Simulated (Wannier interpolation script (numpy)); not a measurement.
# Re: spin Hall effect against filling

Rhenium (Re), hexagonal, space group P6₃/mmc (No. 194), a = 2.761 Å and c = 4.458 Å. Bands with spin–orbit coupling from PBE in Quantum ESPRESSO were turned into Wannier functions on 6 × 6 × 3 k-points and interpolated to 108 × 108 × 54 for the sum, with Fermi occupations at 300 K. Here σ^z_xy means spin along z carried along x by a field along y, in units of (ħ/e) S/cm; papers that use ħ/2e print twice the number. Here x lies along a and z along c.

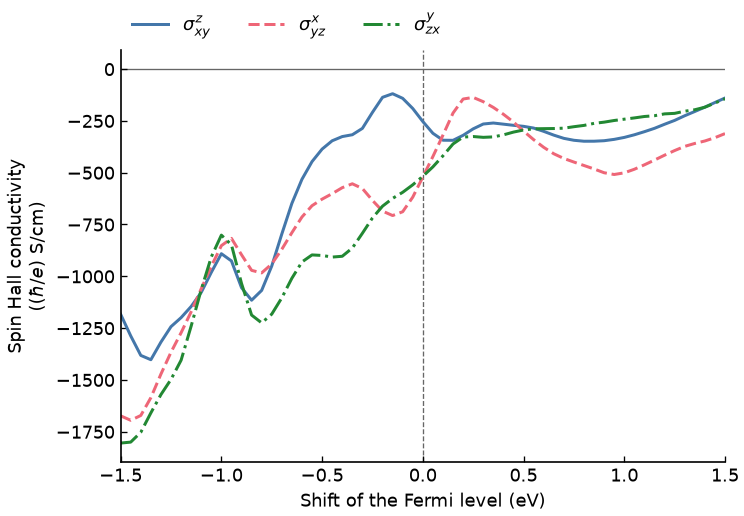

At the Fermi level the component σ^z_xy is −253 (ħ/e) S/cm. It is sensitive to the filling: within 0.1 eV to either side it ranges from −344 to −141 (ħ/e) S/cm. σ^z_xy keeps its sign over the range shown. σ^z_xy lies farthest from zero at −1.35 eV, with −1400 (ħ/e) S/cm. Other potentials or Wannier functions can move such values by a tenth or more. Small kinks in the curve can come from the finite mesh. The other components shown are σ^x_yz = −521 and σ^y_zx = −518 (ħ/e) S/cm at the Fermi level, so the response depends on how spin and current lie to the crystal axes. Across the transition series the intrinsic value tends to be negative up to about half filling of the d shell and positive beyond. Re, with 7 valence electrons, lies close to the change of sign. The shift moves the filling alone; the bands stay those of the pure crystal. What impurities add to the effect isn't part of this sum.

Unless a measurement is named, the values are calculated.

Measured cost of this study's runs, whether or not they are used above (PBE, spin-orbit, Re, 2 atoms, cutoff 829.9 eV), on shared hosts:

| program | run | k-mesh | hardware | wall time |
| --- | --- | --- | --- | --- |
| Quantum ESPRESSO's pw.x | SCF | 9×9×5 | 4 MPI ranks of Intel Xeon Platinum 8488C (Sapphire Rapids) | 29 s |
| Quantum ESPRESSO's pw.x | states at fixed density | 6×6×3 | 4 MPI ranks of Intel Xeon Platinum 8488C (Sapphire Rapids) | 1.8 min |
| Wannier interpolation script | sums over meshes up to 108×108×54 | 6×6×3 | 4 threads of Intel Xeon Platinum 8488C (Sapphire Rapids) | 1.8 min |

Each time is that of one step. Some steps read the files of earlier runs, which need not all be listed here.
